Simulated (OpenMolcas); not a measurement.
# Pm²⁺ among point charges: CASSCF levels and susceptibility

Aim: the splitting of the states of Pm²⁺ in the field of 8 point charges, its lowest levels with spin-orbit coupling and its magnetic susceptibility.

The numbers are computed with OpenMolcas 26.06 (state-averaged CASSCF, spin-orbit coupling by RASSI with atomic mean-field integrals), except any that are marked as measured or tabulated.

### Step 1. Starting point

- Species: Pm²⁺ (promethium, Z = 61, 59 electrons)
- Basis: ANO-RCC-VDZP [7s6p4d2f1g], 68 functions
- Scalar Hamiltonian: DKH2, point nucleus
- Inactive shells: 1s 2s 2p 3s 3p 3d 4s 4p 4d 5s 5p
- Active space: 5 electrons in 7 orbitals (4f)
- Some configurations of this space: 4f⁵
- Orbitals: optimised for the highest spin of each parity, averaged over all roots

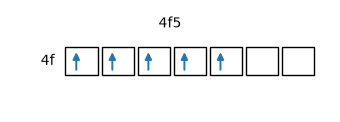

Outer shells as boxes.

The ion sits among 8 point charges of -2 e arranged as a square antiprism (D4d), 2.97 Å from the ion, with a polar angle of 54.4° against the regular 57.3°.

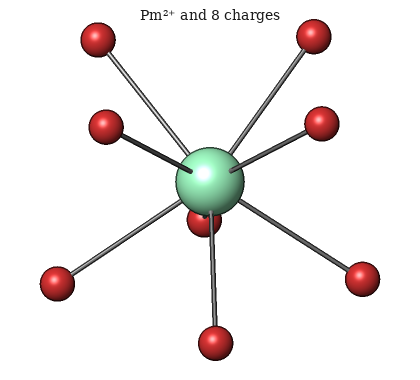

The ion and the point charges (red).

Each step is its own input file, run in one work folder so that later steps find the files of earlier ones. Labels, J, g values, rates, χT and fits are worked out afterwards by a script from the matrices that RASSI stores.

### Step 2. GATEWAY and SEWARD: basis and integrals

The input, a.inp:

```
&GATEWAY
Coord
1

Pm 0.0 0.0 0.0
Basis=ANO-RCC-VDZP
Group=NoSym
NoMove
AngMom=0.0 0.0 0.0
AMFI
XField
8 Angstrom 0
2.232061 0.924550 1.727430 -2.000000
-0.924550 2.232061 1.727430 -2.000000
-2.232061 -0.924550 1.727430 -2.000000
0.924550 -2.232061 1.727430 -2.000000
2.232061 -0.924550 -1.727430 -2.000000
0.924550 2.232061 -1.727430 -2.000000
-2.232061 0.924550 -1.727430 -2.000000
-0.924550 -2.232061 -1.727430 -2.000000
&SEWARD
```

The run is started by

```bash
> OMP_NUM_THREADS=1 MOLCAS_MEM=2252 MOLCAS_PROJECT=a pymolcas a.inp > a.log
```

The log of the run:

```text
Basis set label: PM.ANO-RCC...7S6P4D2F1G.

      Electronic valence basis set:
      ------------------
      Associated Effective Charge  61.000000 au
      Associated Actual Charge     61.000000 au
      Nuclear Model: Point charge

      Shell  nPrim  nBasis  Cartesian Spherical Contaminant
         s      25       7        X
         p      22       6        X
         d      15       4                 X
         f      11       2                 X
         g       4       1                 X
                  Relativistic Douglas-Kroll-Hess integrals:
                    - DKH order of Hamiltonian: 2
                    - DKH order of Properties : 0
                  Atomic mean-field integrals
```

### Step 3. Reference wave functions, sextets, 21 roots

The input, a.inp:

```
&RASSCF
FileOrb=start.orb
Symmetry=1
Spin=6
nActEl=5 0 0
Inactive=27
Ras2=7
CIRoot=21 21 1
SDav=21
CIMx=300
Iter=120 100
PrWF=0.3
OrbListing=Nothing
MaxOrb=0
>>> COPY $Project.JobIph JOB001
```

The run is started by

```bash
> OMP_NUM_THREADS=1 MOLCAS_MEM=2252 MOLCAS_PROJECT=a pymolcas a.inp > a.log
```

start.orb holds the contracted functions of the basis, ordered by shell, or the orbitals of the step before.

The log of the run (excerpt; [...] marks lines left out):

```text
[...]
      Number of active orbitals                  7
[...]
      Spin quantum number                      2.5
[...]
      Active orbitals                            7
[...]
      Number of CSFs                            21
      Number of root(s) required                21
[...]
      Convergence after 13 iterations
[...]
      Natural orbitals and occupation numbers for root  1
      sym 1:   0.973539   0.600793   0.425668   1.000000   0.425668   0.600793   0.973539
      Natural orbitals and occupation numbers for root  2
      sym 1:   0.975907   0.408741   0.615352   0.975907   0.408741   0.615352   1.000000
      Natural orbitals and occupation numbers for root  3
      sym 1:   1.000000   0.408741   0.408741   0.975907   0.615352   0.615352   0.975907
::    RASSCF root number  1 Total energy: -10017.33401537
::    RASSCF root number  2 Total energy: -10017.33388604
::    RASSCF root number  3 Total energy: -10017.33388604
[...]
::    RASSCF root number 18 Total energy: -10017.30604647
::    RASSCF root number 19 Total energy: -10017.20595437
::    RASSCF root number 20 Total energy: -10017.20595437
::    RASSCF root number 21 Total energy: -10017.20566152
```

### Step 4. Reference wave functions, quartets, 162 roots

The input, a.inp:

```
&RASSCF
FileOrb=start.orb
Symmetry=1
Spin=4
nActEl=5 0 0
Inactive=27
Ras2=7
CIRoot=162 162 1
SDav=224
CIMx=300
Iter=120 100
PrWF=0.3
OrbListing=Nothing
MaxOrb=0
CIOnly
>>> COPY $Project.JobIph JOB002
```

The run is started by

```bash
> OMP_NUM_THREADS=1 MOLCAS_MEM=2252 MOLCAS_PROJECT=a pymolcas a.inp > a.log
```

The log of the run (excerpt; [...] marks lines left out):

```text
[...]
      Number of active orbitals                  7
[...]
      Spin quantum number                      1.5
[...]
      Active orbitals                            7
[...]
      Number of CSFs                           224
      Number of root(s) required               162
[...]
      Natural orbitals and occupation numbers for root  1
      sym 1:   0.884128   0.555554   0.680535   0.759567   0.680535   0.555554   0.884128
      Natural orbitals and occupation numbers for root  2
      sym 1:   0.640060   0.516523   0.867585   0.952218   0.867585   0.515970   0.640060
      Natural orbitals and occupation numbers for root  3
      sym 1:   0.640060   0.515970   0.867585   0.952218   0.867585   0.516523   0.640060
::    RASSCF root number  1 Total energy: -10017.24362627
::    RASSCF root number  2 Total energy: -10017.24356948
::    RASSCF root number  3 Total energy: -10017.24356948
[...]
::    RASSCF root number 27 Total energy: -10017.24176234
::    RASSCF root number 28 Total energy: -10017.24162672
::    RASSCF root number 29 Total energy: -10017.24162648
::    RASSCF root number 30 Total energy: -10017.24155427
```

CIOnly: the orbitals of an earlier block are kept, and only the CI is solved.

### Step 5. CASSCF: doublets, 162 roots

The input, a.inp:

```
&RASSCF
FileOrb=start.orb
Symmetry=1
Spin=2
nActEl=5 0 0
Inactive=27
Ras2=7
CIRoot=162 162 1
SDav=490
CIMx=300
Iter=120 100
PrWF=0.3
OrbListing=Nothing
MaxOrb=0
CIOnly
>>> COPY $Project.JobIph JOB003
```

The run is started by

```bash
> OMP_NUM_THREADS=1 MOLCAS_MEM=2252 MOLCAS_PROJECT=a pymolcas a.inp > a.log
```

The log of the run (excerpt; [...] marks lines left out):

```text
[...]
      Number of active orbitals                  7
[...]
      Spin quantum number                      0.5
[...]
      Active orbitals                            7
[...]
      Number of CSFs                           490
      Number of root(s) required               162
[...]
      Natural orbitals and occupation numbers for root  1
      sym 1:   0.783831   0.555845   0.609154   1.102339   0.609154   0.555845   0.783831
      Natural orbitals and occupation numbers for root  2
      sym 1:   0.783831   0.555845   0.609154   1.102338   0.609154   0.555845   0.783831
      Natural orbitals and occupation numbers for root  3
      sym 1:   0.801636   0.490180   0.903610   0.609147   0.903610   0.490180   0.801636
::    RASSCF root number  1 Total energy: -10017.19837189
::    RASSCF root number  2 Total energy: -10017.19837188
::    RASSCF root number  3 Total energy: -10017.19825153
[...]
::    RASSCF root number 27 Total energy: -10017.19141048
::    RASSCF root number 28 Total energy: -10017.19141048
::    RASSCF root number 29 Total energy: -10017.19114625
::    RASSCF root number 30 Total energy: -10017.19113553
```

CIOnly: the orbitals of an earlier block are kept, and only the CI is solved.

### Step 6. RASSI: spin-orbit coupling between the states

The input, a.inp:

```
&RASSI
NrOfJobIphs=3 21 108 41
1 2 3 4 5 6 7 8 9 10 11 12 13 14 15 16 17 18 19 20 21
1 2 3 4 5 6 7 8 9 10 11 12 13 14 15 16 17 18 19 20 21 22 23 24 25 26 27
28 29 30 31 32 33 34 35 36 37 38 39 40 41 42 43 44 45 46 47 48 49 50 51
52 53 54 55 56 57 58 59 60 61 62 63 64 65 66 67 68 69 70 71 72 73 74 75
76 77 78 79 80 81 82 83 84 85 86 87 88 89 90 91 92 93 94 95 96 97 98 99
100 101 102 103 104 105 106 107 108
1 2 3 4 5 6 7 8 9 10 11 12 13 14 15 16 17 18 19 20 21 22 23 24 25 26 27
28 29 30 31 32 33 34 35 36 37 38 39 40 41
IphNames
JOB001
JOB002
JOB003
EJob
SpinOrbit
DIPRint=1.0
SOCoupling=1000.0
Subsets=2
Property=9
'ANGMOM' 1 'ANGMOM' 2 'ANGMOM' 3 'MLTPL  1' 1 'MLTPL  1' 2 'MLTPL  1' 3
'AMFI' 1 'AMFI' 2 'AMFI' 3
SOProperty=3
'ANGMOM' 1 'ANGMOM' 2 'ANGMOM' 3
```

The run is started by

```bash
> OMP_NUM_THREADS=1 MOLCAS_MEM=2252 MOLCAS_PROJECT=a pymolcas a.inp > a.log
```

The log of the run:

```text
SPIN-FREE ENERGIES:
  (Shifted by EMIN (a.u.) =     -10017.3340153653)

 SF State       Relative EMIN(au)   Rel lowest level(eV)    D:o, cm**(-1)      L_eff

     1             0.0000000000        0.0000000000              0.0000         5.0
     2             0.0001293296        0.0035192367             28.3846         5.0
     3             0.0001293296        0.0035192367             28.3846         5.0
     4             0.0002236404        0.0060855657             49.0834         5.0
     5             0.0002236404        0.0060855657             49.0834         5.0
     6             0.0004540802        0.0123561521             99.6591         5.0
     7             0.0004540802        0.0123561521             99.6591         5.0
     8             0.0008507258        0.0231494286            186.7127         5.0
     9             0.0008507258        0.0231494286            186.7127         5.0
    10             0.0010487436        0.0285377676            230.1726         5.0
    11             0.0010494949        0.0285582122            230.3375         5.0
    12             0.0277634186        0.7554811068           6093.3661         3.0
    13             0.0277634186        0.7554811068           6093.3661         3.0
    14             0.0278652230        0.7582513447           6115.7095         3.0
    15             0.0278652230        0.7582513447           6115.7095         3.0
    16             0.0278657451        0.7582655542           6115.8241         3.0
    17             0.0279688951        0.7610724077           6138.4629         3.0
    18             0.0279688951        0.7610724077           6138.4629         3.0
    22             0.0903890965        2.4596126171          19838.1136         6.0
    23             0.0904458838        2.4611578788          19850.5770         6.0
    24             0.0904458838        2.4611578788          19850.5770         6.0
    25             0.0904528453        2.4613473092          19852.1049         5.9
    26             0.0904528453        2.4613473092          19852.1049         5.9
    27             0.0906755408        2.4674071636          19900.9809         5.8
    28             0.0906755408        2.4674071636          19900.9809         5.8
    29             0.0910159013        2.4766688461          19975.6814         5.7
    30             0.0910159013        2.4766688461          19975.6814         5.7
    31             0.0912280951        2.4824429335          20022.2526         6.1
    32             0.0912280951        2.4824429335          20022.2526         6.1
    33             0.0913616799        2.4860779602          20051.5710         6.1
    34             0.0913687194        2.4862695135          20053.1160         6.1
    35             0.0916292998        2.4933602676          20110.3068         9.0
    36             0.0916292998        2.4933602676          20110.3068         9.0
    37             0.0917240647        2.4959389534          20131.1053         3.3
    38             0.0919125765        2.5010686196          20172.4788         4.4
    39             0.0919125765        2.5010686196          20172.4788         4.4
    40             0.0919611890        2.5023914338          20183.1481         8.9
    41             0.0919810673        2.5029323492          20187.5108         3.7
    42             0.0919810673        2.5029323492          20187.5108         3.7
    43             0.0920384554        2.5044939590          20200.1061         8.4
Eigenvalues of complex Hamiltonian:
   -----------------------------------
  (Shifted by EMIN (a.u.) =     -10017.3340153653)

 SO State       Relative EMIN(au)   Rel lowest level(eV)    D:o, cm**(-1)     J-value

     1            -0.0156189042        0.0000000000              0.0000         2.5
     2            -0.0156189042        0.0000000000              0.0000         2.5
     3            -0.0153707588        0.0067523800             54.4616         1.2
     4            -0.0153707588        0.0067523800             54.4616         1.2
     5            -0.0152550240        0.0099016856             79.8625         2.1
     6            -0.0152550240        0.0099016856             79.8625         2.1
     7            -0.0117020263        0.1065836764            859.6553         2.6
     8            -0.0117020263        0.1065836764            859.6553         2.6
     9            -0.0116542954        0.1078825021            870.1311         3.5
    10            -0.0116542954        0.1078825021            870.1311         3.5
    11            -0.0116271324        0.1086216434            876.0926         3.2
    12            -0.0116271324        0.1086216434            876.0926         3.2
    13            -0.0115061549        0.1119136090            902.6441         1.4
    14            -0.0115061549        0.1119136090            902.6441         1.4
    15            -0.0071347232        0.2308663274           1862.0625         3.1
    16            -0.0071347232        0.2308663274           1862.0625         3.1
    17            -0.0071172495        0.2313418098           1865.8975         3.8
    18            -0.0071172495        0.2313418098           1865.8975         3.8
    19            -0.0070959992        0.2319200592           1870.5614         4.5
    20            -0.0070959992        0.2319200592           1870.5614         4.5
    21            -0.0070908310        0.2320606939           1871.6957         4.3
    22            -0.0070908310        0.2320606939           1871.6957         4.3
    23            -0.0069325793        0.2363669428           1906.4280         1.7
    24            -0.0069325793        0.2363669428           1906.4280         1.7
    25            -0.0020186451        0.3700819046           2984.9119         5.5
    26            -0.0020186451        0.3700819046           2984.9119         5.5
    27            -0.0019858762        0.3709735908           2992.1038         5.3
    28            -0.0019858762        0.3709735908           2992.1038         5.3
    29            -0.0019477507        0.3720110389           3000.4714         5.0
    30            -0.0019477507        0.3720110389           3000.4714         5.0
    31            -0.0019198766        0.3727695319           3006.5890         4.4
    32            -0.0019198766        0.3727695319           3006.5890         4.4
    33            -0.0019068168        0.3731249067           3009.4553         3.5
    34            -0.0019068168        0.3731249067           3009.4553         3.5
    35            -0.0018317555        0.3751674278           3025.9294         1.9
    36            -0.0018317555        0.3751674278           3025.9294         1.9
    37             0.0034279974        0.5182925970           4180.3117         6.5
    38             0.0034279974        0.5182925970           4180.3117         6.5
    39             0.0034893962        0.5199633440           4193.7872         6.3
    40             0.0034893962        0.5199633440           4193.7872         6.3
    41             0.0035961496        0.5228682512           4217.2169         6.0
Weights of the five most important spin-orbit-free states for each spin-orbit state.

 SO State  Total energy (au)           Spin-free states, spin, and weights
 -------------------------------------------------------------------------------------------------------
    1        -0.015619       1 2.5  0.2313    3 2.5  0.2002    2 2.5  0.2002    6 2.5  0.1254    7 2.5  0.1254
    2        -0.015619       1 2.5  0.2313    2 2.5  0.2002    3 2.5  0.2002    6 2.5  0.1254    7 2.5  0.1254
    3        -0.015371       4 2.5  0.2961    5 2.5  0.2961   10 2.5  0.1168   11 2.5  0.1168    8 2.5  0.0492
    4        -0.015371       4 2.5  0.2961    5 2.5  0.2961   10 2.5  0.1168   11 2.5  0.1168    8 2.5  0.0492
    5        -0.015255       8 2.5  0.1352    9 2.5  0.1352    7 2.5  0.1202    6 2.5  0.1202   10 2.5  0.1048
    6        -0.015255       8 2.5  0.1352    9 2.5  0.1352    7 2.5  0.1202    6 2.5  0.1202   10 2.5  0.1048
    7        -0.011702       6 2.5  0.1346    7 2.5  0.1346    5 2.5  0.1235    4 2.5  0.1235    8 2.5  0.1063
    8        -0.011702       6 2.5  0.1346    7 2.5  0.1346    5 2.5  0.1235    4 2.5  0.1235    8 2.5  0.1063
    9        -0.011654       6 2.5  0.1895    7 2.5  0.1895    8 2.5  0.1436    9 2.5  0.1436    3 2.5  0.1222
   10        -0.011654       6 2.5  0.1895    7 2.5  0.1895    8 2.5  0.1436    9 2.5  0.1436    3 2.5  0.1222
   11        -0.011627       1 2.5  0.2327   10 2.5  0.1859   11 2.5  0.1859    2 2.5  0.1449    3 2.5  0.1449
   12        -0.011627       1 2.5  0.2327   10 2.5  0.1859   11 2.5  0.1859    3 2.5  0.1449    2 2.5  0.1449
```

These steps: 83 s of run time, 1 thread of Arm Neoverse V1, shared host.

Spin-free states:

```
  state  degeneracy  E (cm-1)  free-ion L (%)
 sextet           1         0         H (100)
 sextet           2        28         H (100)
 sextet           2        49         H (100)
 sextet           2       100         H (100)
 sextet           2       187         H (100)
 sextet           2       230         H (100)
 sextet           2      6093         F (100)
 sextet           3      6116         F (100)
 sextet           2      6138         F (100)
quartet           1     19838         I (100)
quartet           2     19851          I (99)
quartet           2     19852          I (97)
quartet           2     19901          I (92)
quartet           2     19976          I (86)
quartet           2     20022          I (98)
quartet           1     20052          I (98)
quartet           1     20053          I (98)
quartet           2     20110         M (100)
quartet           1     20131          F (97)
quartet           2     20172          F (83)
quartet           1     20183          M (97)
quartet           2     20188          F (85)
quartet           2     20200          M (85)
quartet           2     20222          F (50)
```

With spin-orbit coupling:

```
E (cm-1)  Degeneracy  2S+1     J  abs mJ (%)                g
     0.0           2     6  2.50   1/2 (100)   0.54 0.73 0.73
    54.5           2     6  2.51   5/2 (100)   0.00 0.00 1.26
    79.9           2     6  2.51   3/2 (100)   0.00 0.00 1.36
   859.7           2     6  3.50   5/2 (100)   0.00 0.00 4.53
   870.1           2     6  3.50   1/2 (100)   0.75 3.08 3.08
   876.1           2     6  3.50   3/2 (100)   0.00 0.00 2.36
   902.6           2     6  3.50   7/2 (100)   0.00 0.00 5.63
    1862           2     6  4.50   7/2 (100)   0.01 0.01 7.73
    1866           2     6  4.50   5/2 (100)   0.00 0.00 5.43
    1871           2     6  4.50   1/2 (100)   1.02 5.20 5.20
    1872           2     6  4.50   3/2 (100)   0.00 0.00 3.14
    1906           2     6  4.50   9/2 (100)   0.01 0.01 9.47
    2985           2     6  5.50   1/2 (100)   1.17 7.10 7.10
    2992           2     6  5.50   3/2 (100)   0.00 0.00 3.54
    3000           2     6  5.50   5/2 (100)   0.00 0.00 5.99
    3007           2     6  5.50   7/2 (100)   0.60 0.60 8.46
    3009           2     6  5.50   9/2 (100)  0.60 0.60 10.92
    3026           2     6  5.50  11/2 (100)  0.00 0.00 13.06
    4180           2     6  6.50   1/2 (100)   1.24 8.89 8.89
    4194           2     6  6.50   3/2 (100)   0.00 0.00 3.75
    4217           2     6  6.50   5/2 (100)   0.00 0.00 6.31
    4219           2     6  6.50  13/2 (100)  0.00 0.00 16.53
    4243           2     6  6.50   7/2 (100)   0.05 0.05 8.93
    4257           2     6  6.49  11/2 (100)  0.00 0.00 14.21
```

The table of states holds 24 of 99 computed; the rest, higher up, is left out. Principal g values are given for doublets only; a zero marks a field direction without first-order Zeeman splitting.

Powder χT (cm³ K/mol): 0.05 at 2 K, 0.05 at 5 K, 0.06 at 10 K, 0.07 at 20 K, 0.12 at 50 K, 0.17 at 100 K, 0.22 at 150 K, 0.27 at 200 K, 0.33 at 250 K, 0.39 at 300 K.

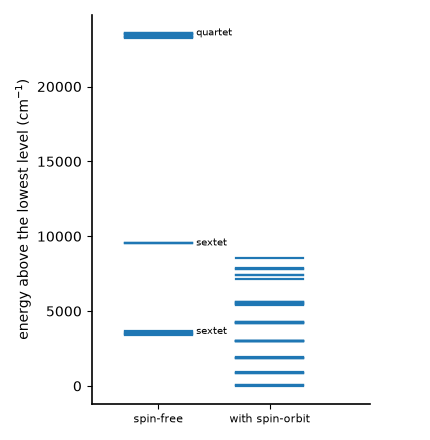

The states in the field without (left) and with (right) spin-orbit coupling.

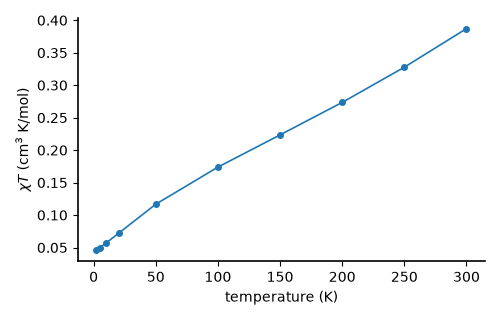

χT against temperature.

Stevens parameters of the J = 5/2 multiplet, 80 cm⁻¹ wide (cm⁻¹): B20 = 2.291e+00, B40 = -2.204e-01.

Orbitals of the lowest block (energies include the constant potential of the surroundings):

```
shell     space  energy (hartree)  mean occupation  ⟨r²⟩ (bohr²)
   1s  inactive        -1664.4076            2.000      0.000698
   2s  inactive         -272.9268            2.000        0.0115
   2p  inactive         -243.7159            6.000       0.00920
   3s  inactive          -59.4149            2.000        0.0769
   3p  inactive          -49.9880            6.000        0.0769
   3d  inactive          -36.8486           10.000        0.0653
   4s  inactive          -10.6706            2.000         0.397
   4p  inactive           -7.4686            6.000         0.448
   4d  inactive           -2.7832           10.000         0.554
   4f      RAS2                              5.000          1.19
   5s  inactive            0.4843            2.000          2.43
   5p  inactive            1.3452            6.000          3.28
```

### Step 7. Outcome

| quantity | value |
| --- | --- |
| method | CASSCF |
| spin-free ground state | sextet, 1-fold in its orbital part |
| first state of the same spin within the active space | sextet at 28.4 cm⁻¹ |
| lowest level | 2-fold, g = 0.54, 0.73, 0.73 |
| next level | 54.5 cm⁻¹ |
| χT at 300 K | 0.39 cm³ K/mol |
| effective moment at 300 K | 1.76 μB |

In words: The spin-free ground state (sextet) comes to 100 % from free-ion H terms and keeps the highest spin of the shell. The quartets, doublets rest on orbitals optimised for another spin in at least one step, which raises them against the optimised states. Not all states of the active space went into the spin-orbit step. High states of lower spin are left out of the spin-orbit mixing, and CASSCF puts spin-flip levels too high. Point charges carry no covalency, so the field is a model and not that of real ligands.
